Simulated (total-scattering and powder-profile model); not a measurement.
# A simulated diffractometer scan of BP

BP in the cubic space group F4̄3m, with a = 4.538 Å. The scan is simulated, not measured: kinematic lines for Cu Kα₁ and Kα₂ radiation, an instrument's peak width, crystallites of 25 nm, a background and counting noise; each point is the mean of five steps.

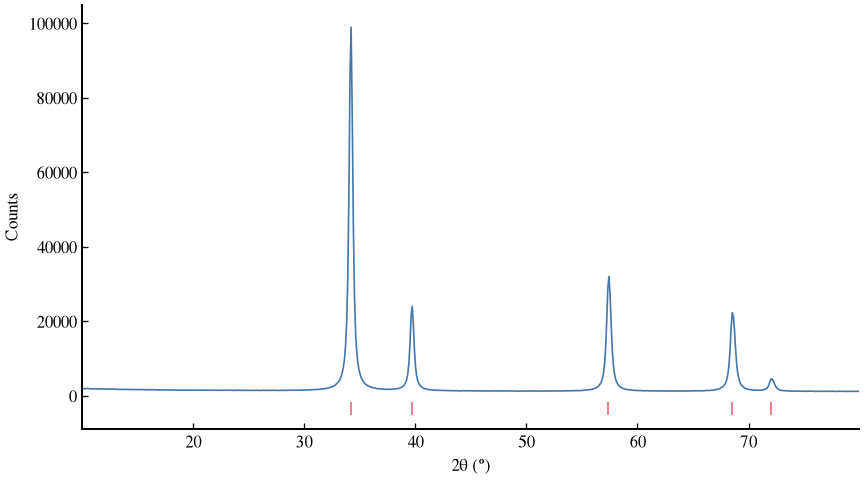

The ticks mark the lines that reach 0.4 % of the strongest; all five that reach 3 % of the strongest form maxima of their own. The highest peak, at 34.22°, is (111) with d = 2.620 Å. Kα₂ sets a second peak of half the height beside each line, 0.19° higher for (311) at 68.5°, where a line is 0.42° wide, so that the two merge.
